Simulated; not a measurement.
# C_Al in AlN (P6_3mc), charge +1, part 2 of 2

Wanted: the geometry of C_Al at charge +1 in AlN (P6_3mc), and the states that it brings. We take a cell of 72 host atoms with 1 Al taken out and 1 C put in.

Plane-wave PAW DFT, r2SCAN; relaxation and single points of a defect supercell at fixed charge in a uniform background.

So far: The structure; Geometry, r2SCAN.

## (2) Geometry, r2SCAN (continued)

Level of this step: plane-wave PAW DFT, r2SCAN; relaxation of all atoms of a defect supercell at fixed charge in a uniform background; PAW set soft_1.

Relaxation path:

| step | energy less that of the first step (eV) | largest force component (eV/Å) |
| --- | --- | --- |
| 1 | 0.0000 | 3.7365 |
| 2 | -2.9355 | 3.0594 |
| 3 | -4.5302 | 0.3733 |
| 4 | -4.6133 | 0.5792 |
| 5 | -4.6333 | 0.1137 |
| 6 | -4.6343 | 0.0278 |
| 7 | -4.6344 | 0.0063 |

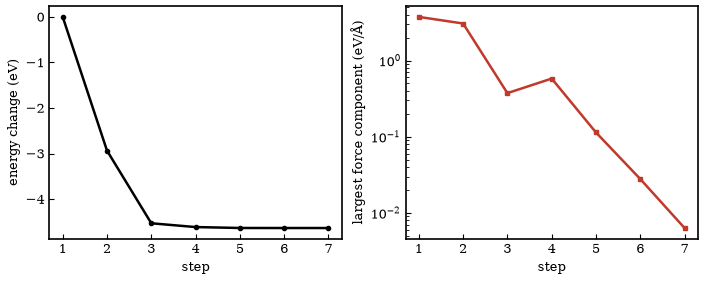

Energy and largest force along the relaxation.

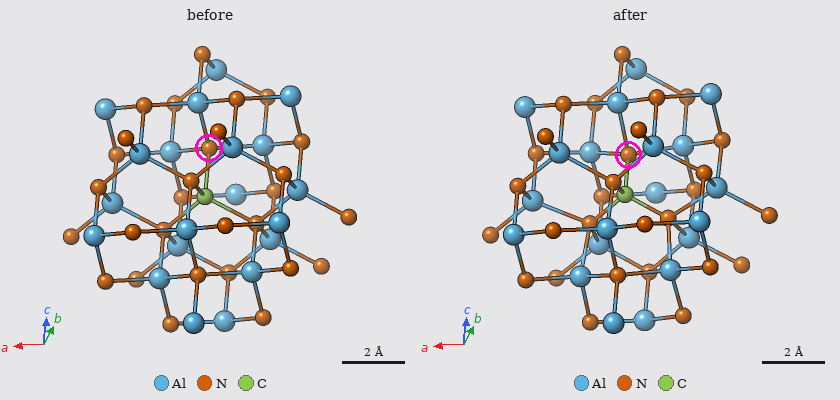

Before and after: the atoms that start within 5 Å of the centre. N40, which moves most, is ringed if it is among them.

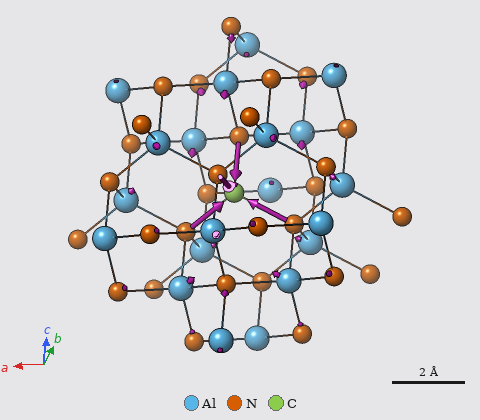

Displacements in the relaxation from the typed sites near the centre, exaggerated, the mean shift taken out; the longest in the cell stands for 0.31 Å.

The atoms that moved most (Å, from the sites as typed, ahead of the random displacement, the mean shift of all atoms taken out):

| atom | dx | dy | dz | length |
| --- | --- | --- | --- | --- |
| N40 | 0.002 | -0.001 | -0.308 | 0.308 |
| N35 | -0.250 | 0.144 | 0.091 | 0.303 |
| N43 | -0.005 | -0.288 | 0.090 | 0.301 |
| N11 | 0.247 | 0.148 | 0.090 | 0.301 |
| Al37 | 0.003 | -0.002 | -0.071 | 0.071 |
| Al45 | 0.001 | 0.004 | -0.070 | 0.070 |
| Al13 | -0.003 | -0.002 | -0.070 | 0.070 |
| N39 | -0.019 | 0.011 | -0.063 | 0.066 |

The largest force component ends at 0.0063 eV/Å, within the tolerance of 0.02 eV/Å. The energy fell by 4.63 eV, counted from the randomly displaced start.

Neighbours of C34 at the end:

| atom | distance (Å) |
| --- | --- |
| N40 | 1.559 |
| N35 | 1.595 |
| N43 | 1.597 |
| N11 | 1.598 |
| Al37 | 2.986 |
| Al45 | 2.987 |
| Al13 | 2.988 |
| Al33 | 3.047 |
| Al41 | 3.047 |
| Al9 | 3.048 |
| Al42 | 3.078 |
| Al58 | 3.078 |
| Al26 | 3.078 |
| Al10 | 3.078 |
| Al66 | 3.078 |
| Al2 | 3.079 |

## (3) Single point

Defect states can disperse in a cell of this size, so the energy is taken again at a 2×2×2 shifted mesh, on the relaxed structure. This run also reports how far each state near the gap is spread.

The sampling is now a 2×2×2 shifted mesh.

File qp1.point/input.yaml:

```yaml
crystal:
  checkpoint: "../qp1.relax.run"
  host: checkpoint
total_charge: 1
basis:
  ecutwfc: 500
  xc_grid: 2
hamiltonian:
  xc: r2scan
  pseudopotentials: { kind: paw, paw: { folder: soft_1 } }
kpoints:
  mp_grid: { grid: [2, 2, 2], shift: [0.5, 0.5, 0.5] }
scf:
  occupations: { method: fermi_dirac, width: 0.01 }
  max_iter: 60
output:
  forces: true
  eigenvalues: true
  charged_corrections:
    epsilon: [4.49, 4.49, 4.72]
    static_epsilon: [8.15, 8.15, 9.65]
    defect_position: [0.444444, 0.555556, 0.499602]
  eigenstates: { localisation: true }
  populations: true
  band_densities: [{ bands: [v1, v1] }, { bands: [c1, c1] }]
  write_density: true
  write_potential: true
  volumetric_format: npy
  elf: true
checkpoint:
  read: "../qp1.relax.run"
  write: "../qp1.point.run"
  compress: false
  write_wavefunctions: false
  write_every: 100000
```

Run with:

```console
> dft run input.yaml --threads 4 --pin off --max-ram 7536MiB --backend cpu --events-out ev --progress --plain --runs-dir out
```

Numbers of over 12 decimals in the logs are rounded to 6 here.

Log:

```text
[...]
crystal.checkpoint: the structure is that of <dir>, a `relax` run, at its step 7: its result, under r2scan at a charge of 1 e; 72 atoms read, 0 with a starting moment; crystal.structure_sha256 for this input is
[...]
Crystal: 72 atoms, lattice volume = 748.907 Å³
Basis set: ecut = 500 eV, 18913 PW (Γ), exchange–correlation on 144×144×150 points (8 copies of the dense FFT grid, shifted against one another)
Bands: 216, of which v1, the nominal top of the filled ones, is band 144 counted from 1 (143 counted from 0)
Symmetry: 1 space group operations
[...]
k-points: 4 of 8 (time reversal used)
[...]
SCF iter   6: F=-33138.730711 eV  HF=-33138.730711 eV  |F-HF|=5.08e-8  |Δ(HF+E_count)|=   3.89e-8  Δρ=3.70e-6  dr2=9.07e-8  dr2_τ=1.74e-8  ethr=3.47e-11  ⟨swp⟩=13.5  Hψ=6320  notcnv=0
SCF 1 converged in 6 iterations: F = -33138.730711 eV  dr2 = 9.07e-8
[...]
SCF converged after 6 iterations
Free energy (F): -33138.730711 eV
[...]
Internal energy: -33138.730711 eV  (E = F + TS)
E sigma→0 (E₀):  -33138.730711 eV
Fermi energy:    9.078907 eV
[...]
--- Forces (eV/Å), atoms counted from 1 ---
  atom   1  Al     0.03136479    -0.01513386    -0.01795900
  atom   2  Al    -0.02732118     0.02535599    -0.02583194
  [... 8 atoms left out ...]
  atom  11  N      0.04855223    -0.07561481     0.05123539
  [... 1 atom left out ...]
  atom  13  Al     0.01779868    -0.01736256    -0.02827644
  [... 19 atoms left out ...]
  atom  33  Al     0.02654156    -0.01620600    -0.02882861
  atom  34  C     -0.03683920     0.01429033    -0.02025289
  atom  35  N     -0.01181414     0.01072256     0.02881555
  [... 1 atom left out ...]
  atom  37  Al     0.03151672    -0.02092044    -0.02315158
  [... 2 atoms left out ...]
  atom  40  N     -0.03232929     0.01601125    -0.02744295
  atom  41  Al     0.02365482    -0.01955459    -0.02478957
  [... 1 atom left out ...]
  atom  43  N      0.09126679    -0.00343461     0.04351633
  [... 1 atom left out ...]
  atom  45  Al     0.02340566    -0.00692834    -0.02352560
  [... 27 atoms left out ...]
  max |Σ_I F_I| component: 2.96e-2 eV/Å
[...]
F Makov-Payne    = n/a  (the rows are of the electrons' constant alone; dft place-levels tells what screens the charge)
[...]
--- Band table (eV) ---
[...]
[... further k-points left out ...]
--- Löwdin populations: 72 sites ---
  site symbol       q [e]
     0     Al      1.8588
     1     Al      1.8665
  [... 8 atoms left out ...]
    10      N      5.7508
  [... 1 atom left out ...]
    12     Al      1.8657
  [... 19 atoms left out ...]
    32     Al      1.8734
    33      C      3.5569
    34      N      5.7500
  [... 1 atom left out ...]
    36     Al      1.8662
  [... 2 atoms left out ...]
    39      N      5.7569
    40     Al      1.8733
  [... 1 atom left out ...]
    42      N      5.7505
  [... 1 atom left out ...]
    44     Al      1.8657
  [... 27 atoms left out ...]
  spilling = 0.008174 (of n_electrons = 288.000000)
--- Band densities, each state counted as filled ---
  window                                       electrons  max residual (eV)  cut levels
  bands: [v1, v1]                               2.000000             2.8e-9           0
  bands: [c1, c1]                               2.000000             1.0e-4           0
```

Run time: 43 s. Hardware: 4 threads of Intel Xeon Platinum 8375C at 2.90GHz (Ice Lake), shared host; peak memory 4 GiB.

The column dr2 measures how far the density is from self-consistency, as an energy; F and HF (Harris–Foulkes) agree once it is small.

Under r2SCAN at a 2×2×2 shifted mesh the largest force component on this structure is 0.09 eV/Å.

From eigenstates.tsv, first k-point; energies on the run's zero. The participation number counts the atoms that a state is spread over, of 72; bands count from 0.

| spin | band | energy (eV) | occupation | participation | largest share on | share |
| --- | --- | --- | --- | --- | --- | --- |
| both | 138 | 6.307 | 2.00 | 42.5 | N15 | 0.04 |
| both | 139 | 6.334 | 2.00 | 42.2 | N39 | 0.05 |
| both | 140 | 6.474 | 2.00 | 37.0 | N36 | 0.06 |
| both | 141 | 6.513 | 2.00 | 43.1 | N7 | 0.04 |
| both | 142 | 6.543 | 2.00 | 38.0 | N23 | 0.04 |
| both | 143 | 6.649 | 2.00 | 43.2 | N52 | 0.04 |
| both | 144 | 11.859 | 0.00 | 24.1 | C34 | 0.11 |
| both | 145 | 12.298 | 0.00 | 35.3 | C34 | 0.09 |
| both | 146 | 12.652 | 0.00 | 42.2 | C34 | 0.07 |
| both | 147 | 12.847 | 0.00 | 52.0 | Al9 | 0.05 |
| both | 148 | 12.970 | 0.00 | 60.9 | C34 | 0.03 |

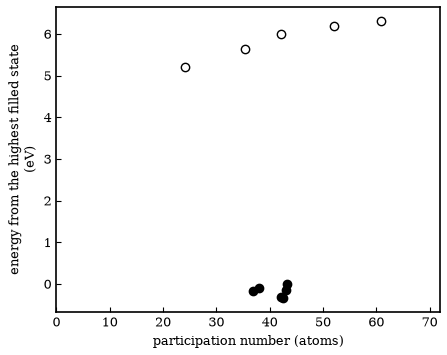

States next to the filling edge at the first k-point: energy against spread. Filled marks are occupied, open marks empty.

Under r2SCAN at the first k-point of a 2×2×2 shifted mesh, the highest filled state is spread over 43 of 72 atoms, and the lowest empty one, 5.21 eV above it, is spread over 24 of 72 atoms.

Löwdin populations of the atoms near the centre, and their excess over far atoms of the same element, which can also hold differences between inequivalent host sites (the log counts sites from 0):

| atom | distance from the centre (Å) | electrons | excess |
| --- | --- | --- | --- |
| C34 | 0.04 | 3.557 | - |
| N35 | 1.58 | 5.750 | -0.306 |
| N43 | 1.58 | 5.751 | -0.305 |
| N11 | 1.59 | 5.751 | -0.305 |
| N40 | 1.59 | 5.757 | -0.299 |
| Al37 | 3.01 | 1.866 | 0.007 |
| Al45 | 3.01 | 1.866 | 0.006 |
| Al33 | 3.02 | 1.873 | 0.014 |

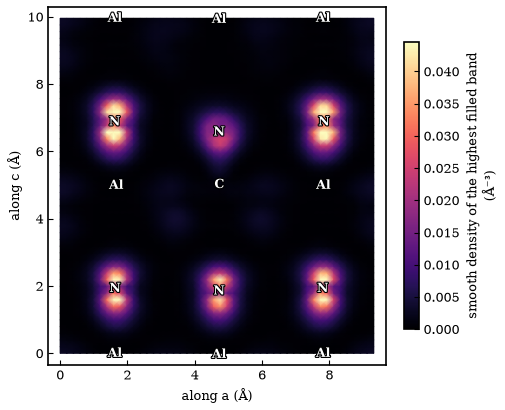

Smooth density of the highest filled band in the ac plane at fractional y = 0.556, through the centre, with atoms of Al and N and C within 0.45 Å of it.

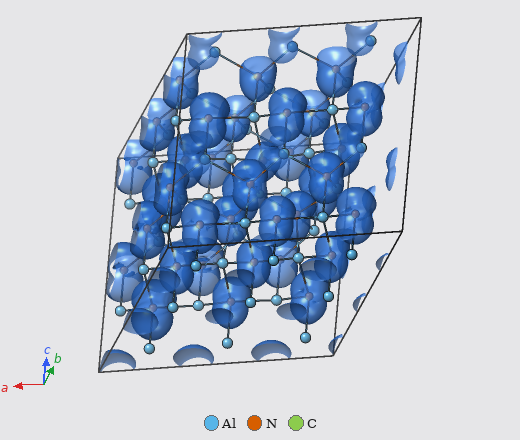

Surface of smooth density of the highest filled band = 0.005 Å⁻³, which holds about 70 % of the integral of its size.

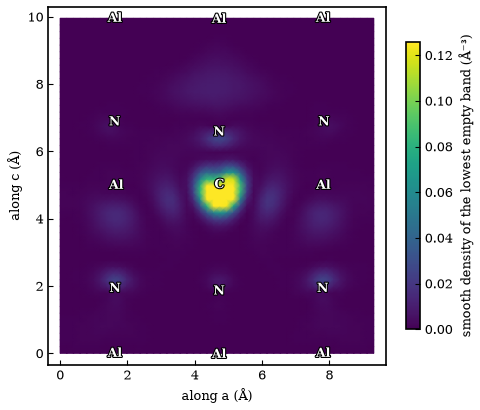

Smooth density of the lowest empty band in the ac plane at fractional y = 0.556, through the centre, with atoms of Al and N and C within 0.45 Å of it.

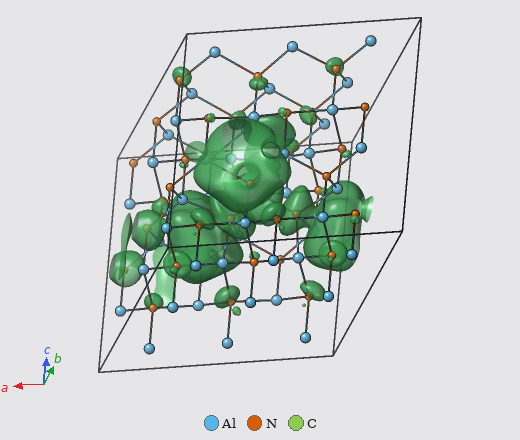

Surface of smooth density of the lowest empty band = 0.0061 Å⁻³, which holds about 70 % of the integral of its size.

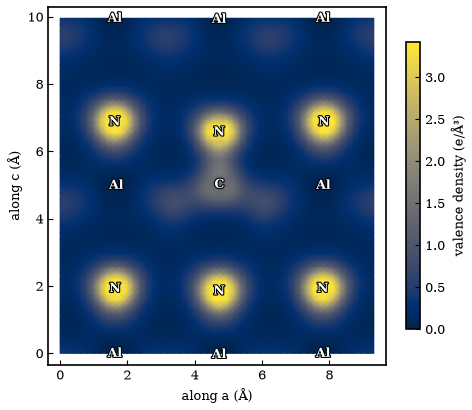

Valence density in the ac plane at fractional y = 0.556, through the centre, with atoms of Al and N and C within 0.45 Å of it. It is the smooth field of the valence electrons, not physical close to the nuclei.

From the caveats of place-levels on the r2SCAN run of this state at a 2×2×2 shifted mesh, each cut to its opening words:

- charge +1: it parts from the run at its places by a charge that spreads by about 1.9 Å along one vector (1.4 Å or more is wide), by its potential at epsilon [4.49, 4.49, [...]
- charge +1: its displacements don't fall off away from the defect: farther atoms stand 0.012 Å off the host's places

## (4) Outcome

```yaml
charge: +1
total_moment: none, the run has no spin polarisation
energy_gained_in_the_first_finished_relaxation_of_this_state_as_set_up: 4.63 eV, from the randomly displaced start
largest_displacement_from_the_ideal_sites: 0.31 Å
neighbours_of_c34: N 1.56, N 1.60, N 1.60, N 1.60, Al 2.99, Al 2.99, Al 2.99, Al 3.05, Al 3.05 Å
move_of_c34_off_its_site: 0.03 Å
highest_filled_state_at_the_first_k_point: spread over 43 of 72 atoms
lowest_empty_state_at_the_first_k_point: 5.21 eV above it, spread over 24 of 72 atoms
```

What this shows: At charge +1 the cell relaxes by 4.63 eV from its start (a figure that depends in part on that start) in its first finished relaxation; after the last one (r2SCAN) atoms stand up to 0.31 Å from the ideal sites; at the first k-point the highest filled state is spread over 43 of 72 atoms and the lowest empty one lies 5.21 eV above it. place-levels (r2SCAN) holds charge +1 at 0 μB, and puts (+1/0) at 3.06 eV above the valence top, with a gap of 4.88 eV. The energy fell by 4.634 eV from the randomly displaced start; against the sites as typed, N40 ends farthest off, by 0.31 Å, once the mean shift is taken out. Against a neutral run at the same places, place-levels reads the difference in charge as wide (1.90 Å where it is widest against the cell, wide from 1.40 Å); the carrier so read can be that of either run. What this leaves open: r2SCAN makes the gap too small and tends to spread out bound carriers.

[Logs are printed without paths, hosts, clocks, repeated set-up lines and the standing remarks that a program may print on its own settings, such as how far it seeks lower states.]

[Hosts, paths, dates, database ids (printed as entryN), source tags and the programs' standing remarks are cut or masked in the printed files.]

[A defect's name tells the site on which it was built; relaxed atoms can leave that site.]

[For some hosts the program warned that the k-mesh of the response run may be too coarse for force constants and the static dielectric constant; such warnings are not shown here.]
